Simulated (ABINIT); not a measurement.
Run report: Si, single-point calculation

System: Si (P6/mmm, 1 atom in the cell).
Method: Kohn-Sham DFT of a periodic cell, LDA, PseudoDojo NC SR LDA v0.4.1 standard, no spin polarisation (ABINIT 10.8.3).

The structure derives from a Materials Project entry.

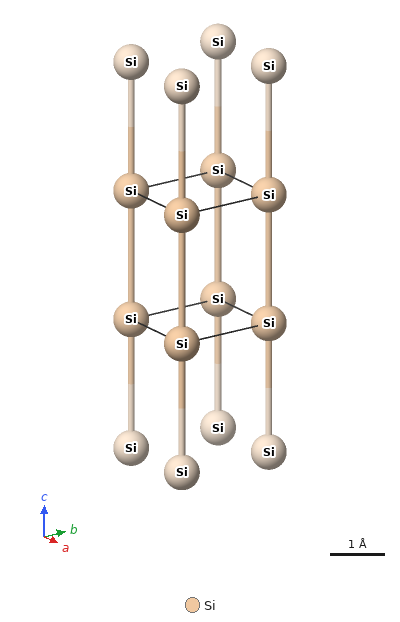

*The structure (ball-and-stick view of the cell of the calculation, seen slightly off an axis; neighbours outside the cell are drawn fainter).*

**The input**
```
# Pseudopotentials
pp_dirpath "./"
pseudos "Si.upf"

# Structure
acell 3*1.0
rprim
     4.9521082180     0.0000000000     0.0000000000
    -2.4760541091     4.2886515191     0.0000000000
     0.0000000000     0.0000000000     4.6607343234
ntypat 1
znucl 14
natom 1
typat 1
xcart
     0.0000000000     0.0000000000     0.0000000000

# Plane-wave basis
ecut 380.959407 eV

# k points
kptopt 1
ngkpt 9 9 8
nshiftk 1
shiftk 0.0 0.0 0.0

# Exchange and correlation
ixc 7

# Bands and occupations
nband 6
occopt 3
tsmear 0.00183747

# SCF cycle
nstep 100
tolvrs 1.0e-10

# Output
iomode 3
prtwf 0
prtden 0
prteig 0
prtebands 0
enunit 1
```

Command:
```bash
abinit run.abi > log 2>&1
```

**Output**
```
.Version 10.8.3 of ABINIT
 Symmetries : space group P6/m m m (#191); Bravais hP (primitive hexag.)
================================================================================
 Values of the parameters that define the memory need of the present run
     intxc =       0    ionmov =       0      iscf =       7    lmnmax =       6
     lnmax =       6     mgfft =      18  mpssoang =       3    mqgrid =    3001
     natom =       1  nloc_mem =       1    nspden =       1   nspinor =       1
    nsppol =       1      nsym =      24    n1xccc =    2501    ntypat =       1
    occopt =       3   xclevel =       1
       mpw =         258          nfft =        5184          nkpt =          60
================================================================================
================================================================================

--------------------------------------------------------------------------------
------------- Echo of variables that govern the present computation ------------
--------------------------------------------------------------------------------
 -outvars: echo values of preprocessed input variables --------
            acell      1.0000000000E+00  1.0000000000E+00  1.0000000000E+00 Bohr
              amu      2.80855000E+01
             ecut      1.40000000E+01 Hartree
           enunit           1
                       outvar_i_n : Printing only first  50 k-points.
              ixc           7
                       outvar_i_n : Printing only first  50 k-points.
         kptrlatt        9    0    0      0    9    0      0    0    8
          kptrlen      3.72858746E+01
            natom           1
            nband           6
            ngfft          18      18      16
             nkpt          60
            nstep         100
             nsym          24
           ntypat           1
                       prtocc : prtvol=0, do not print more k-points.
           occopt           3
           prtden           0
        prtebands           0
           prteig           0
            prtwf           0
            rprim      4.9521082180E+00  0.0000000000E+00  0.0000000000E+00
                      -2.4760541091E+00  4.2886515191E+00  0.0000000000E+00
                       0.0000000000E+00  0.0000000000E+00  4.6607343234E+00
          spgroup         191
           tolvrs      1.00000000E-10
           tsmear      1.83747000E-03 Hartree
            typat      1
                       outvars : Printing only first  50 k-points.
            znucl       14.00000

================================================================================

 chkinp: Checking input parameters for consistency.

================================================================================
== DATASET  1 ==================================================================

--- !DatasetInfo
iteration_state: {dtset: 1, }
dimensions: {natom: 1, nkpt: 60, mband: 6, nsppol: 1, nspinor: 1, nspden: 1, mpw: 258, }
cutoff_energies: {ecut:  14.0, pawecutdg:  -1.0, }
electrons: {nelect:   4.00000000E+00, charge:   0.00000000E+00, occopt:   3.00000000E+00, tsmear:   1.83747000E-03, }
meta: {optdriver: 0, ionmov: 0, optcell: 0, iscf: 7, paral_kgb: 0, }
...

 Exchange-correlation functional for the present dataset will be:
  LDA: Perdew-Wang 92 LSD fit to Ceperley-Alder data - ixc=7
  J.P.Perdew and Y.Wang, PRB 45, 13244 (1992)

 Real(R)+Recip(G) space primitive vectors, cartesian coordinates (Bohr,Bohr^-1):
 R(1)=  4.9521082  0.0000000  0.0000000  G(1)=  0.2019342  0.1165868  0.0000000
 R(2)= -2.4760541  4.2886515  0.0000000  G(2)=  0.0000000  0.2331735  0.0000000
 R(3)=  0.0000000  0.0000000  4.6607343  G(3)=  0.0000000  0.0000000  0.2145585
 Unit cell volume ucvol=  9.8984053E+01 bohr^3
 Angles (23,13,12)=  9.00000000E+01  9.00000000E+01  1.20000000E+02 degrees

 getcut: wavevector=  0.0000  0.0000  0.0000  ngfft=  18  18  16
         ecut(hartree)=     14.000   => boxcut(ratio)=   2.03815

--- Pseudopotential description ------------------------------------------------
- pspini: atom type   1  psp file is ./Si.upf
12 -1012 2 -1 1510                            pspcod,pspxc,lmax,lloc,mmax
     nproj     2     2     2

   2.66801583E+01                                ecore*ucvol(ha*bohr**3)
--------------------------------------------------------------------------------

================================================================================

--- !BeginCycle
iteration_state: {dtset: 1, }
solver: {iscf: 7, nstep: 100, nline: 4, wfoptalg: 0, }
tolerances: {tolvrs: 1.00E-10, }
...

     iter   Etot(hartree)      deltaE(h)  residm     vres2
 ETOT  1  -4.2527199828869    -4.253E+00 3.401E-02 1.733E-01
 ETOT  2  -4.2533722253373    -6.522E-04 5.786E-03 3.042E-03
 ETOT  3  -4.2533733807898    -1.155E-06 1.036E-03 1.368E-05
 ETOT  4  -4.2533733878529    -7.063E-09 2.898E-04 6.653E-08
 ETOT  5  -4.2533733878820    -2.911E-11 2.730E-04 1.059E-09
 ETOT  6  -4.2533733878827    -7.230E-13 3.304E-04 5.667E-12

 At SCF step    6       vres2   =  5.67E-12 < tolvrs=  1.00E-10 =>converged.

 Cartesian components of stress tensor (hartree/bohr^3)
  sigma(1 1)=  8.96069780E-05  sigma(3 2)=  0.00000000E+00
  sigma(2 2)=  8.96069780E-05  sigma(3 1)=  0.00000000E+00
  sigma(3 3)=  2.52058931E-05  sigma(2 1)=  6.55835856E-14

--- !ResultsGS
iteration_state: {dtset: 1, }
comment   : Summary of ground state results
lattice_vectors:
- [  4.9521082,   0.0000000,   0.0000000, ]
- [ -2.4760541,   4.2886515,   0.0000000, ]
- [  0.0000000,   0.0000000,   4.6607343, ]
lattice_lengths: [   4.95211,    4.95211,    4.66073, ]
lattice_angles: [ 90.000,  90.000, 120.000, ] # degrees, (23, 13, 12)
lattice_volume:   9.8984053E+01
convergence: {deltae: -7.230E-13, res2:  5.667E-12, residm:  3.304E-04, diffor: null, }
etotal    :  -4.25337339E+00
entropy   :   0.00000000E+00
fermie    :   3.04170015E-01
cartesian_stress_tensor: # hartree/bohr^3
- [  8.96069780E-05,   6.55835856E-14,   0.00000000E+00, ]
- [  6.55835856E-14,   8.96069780E-05,   0.00000000E+00, ]
- [  0.00000000E+00,   0.00000000E+00,   2.52058931E-05, ]
pressure_GPa:  -2.0047E+00
xred      :
- [  0.0000E+00,   0.0000E+00,   0.0000E+00, Si]
cartesian_forces: # hartree/bohr
- [ -0.00000000E+00,  -0.00000000E+00,  -0.00000000E+00, ]
force_length_stats: {min:   0.00000000E+00, max:   0.00000000E+00, mean:   0.00000000E+00, }
...

 Integrated electronic density in atomic spheres:
 ------------------------------------------------
 Atom  Sphere_radius  Integrated_density
    1        2.00000          1.70429547
================================================================================

 ----iterations are completed or convergence reached----

 Mean square residual over all n,k,spin=   20.417E-07; max=  33.044E-05
 reduced coordinates (array xred) for    1 atoms
       0.000000000000      0.000000000000      0.000000000000
 rms dE/dt=  0.0000E+00; max dE/dt=  0.0000E+00; dE/dt below (all hartree)
    1       0.000000000000      0.000000000000      0.000000000000

 cartesian coordinates (angstrom) at end:
    1      0.00000000000000     0.00000000000000     0.00000000000000

 cartesian forces (hartree/bohr) at end:
    1     -0.00000000000000    -0.00000000000000    -0.00000000000000
 frms,max,avg= 0.0000000E+00 0.0000000E+00   0.000E+00  0.000E+00  0.000E+00 h/b

 cartesian forces (eV/Angstrom) at end:
    1     -0.00000000000000    -0.00000000000000    -0.00000000000000
 frms,max,avg= 0.0000000E+00 0.0000000E+00   0.000E+00  0.000E+00  0.000E+00 e/A
 length scales=  1.000000000000  1.000000000000  1.000000000000 bohr
              =  0.529177210544  0.529177210544  0.529177210544 angstroms
 Fermi (or HOMO) energy (eV) =   8.27689   Average Vxc (eV)= -10.94036
 Eigenvalues (   eV  ) for nkpt=  60  k points:
 kpt#   1, nband=  6, wtk=  0.00154, kpt=  0.0000  0.0000  0.0000 (reduced coord)
  -5.89715   15.75436   16.12567   18.40702   18.40702   20.47125
 prteigrs : prtvol=0 or 1, do not print more k-points.

--- !EnergyTerms
iteration_state     : {dtset: 1, }
comment             : Components of total free energy in Hartree
kinetic             :  1.58820311156285E+00
hartree             :  3.93906266806697E-02
xc                  : -1.57937246757071E+00
Ewald energy        : -4.94707496606869E+00
psp_core            :  2.69539966281714E-01
local_psp           : -2.64718116270679E-01
non_local_psp       :  6.40790570508953E-01
internal            : -4.25324127487589E+00
'-kT*entropy'       : -1.32113006850401E-04
total_energy        : -4.25337338788274E+00
total_energy_eV     : -1.15740186106054E+02
band_energy         :  3.84889476025702E-01
...

 Cartesian components of stress tensor (hartree/bohr^3)
  sigma(1 1)=  8.96069780E-05  sigma(3 2)=  0.00000000E+00
  sigma(2 2)=  8.96069780E-05  sigma(3 1)=  0.00000000E+00
  sigma(3 3)=  2.52058931E-05  sigma(2 1)=  6.55835856E-14

-Cartesian components of stress tensor (GPa)         [Pressure= -2.0047E+00 GPa]
- sigma(1 1)=  2.63632831E+00  sigma(3 2)=  0.00000000E+00
- sigma(2 2)=  2.63632831E+00  sigma(3 1)=  0.00000000E+00
- sigma(3 3)=  7.41582978E-01  sigma(2 1)=  1.92953571E-09

== END DATASET(S) ==============================================================
================================================================================

 -outvars: echo values of variables after computation  --------
            acell      1.0000000000E+00  1.0000000000E+00  1.0000000000E+00 Bohr
           etotal     -4.2533733879E+00
            fcart     -0.0000000000E+00 -0.0000000000E+00 -0.0000000000E+00
            rprim      4.9521082180E+00  0.0000000000E+00  0.0000000000E+00
                      -2.4760541091E+00  4.2886515191E+00  0.0000000000E+00
                       0.0000000000E+00  0.0000000000E+00  4.6607343234E+00
           strten      8.9606978012E-05  8.9606977983E-05  2.5205893090E-05
                       0.0000000000E+00  0.0000000000E+00  6.5583585615E-14
 Calculation completed.
```

**Summary**

```csv
quantity,value
outcome,converged
space group (tolerance 0.01 Å),P6/mmm (191)
electrons treated,4
free energy,−115.7402 eV
Fermi energy,8.277 eV
gap on the k-point mesh,none (metallic)
pressure,−2.00 GPa
largest force (length of the vector),under 0.001 eV/Å
hardware,"1 thread of Arm Neoverse V2, 24 GiB of memory available, shared host"
wall time,1.8 s
peak memory,0.06 GiB
```
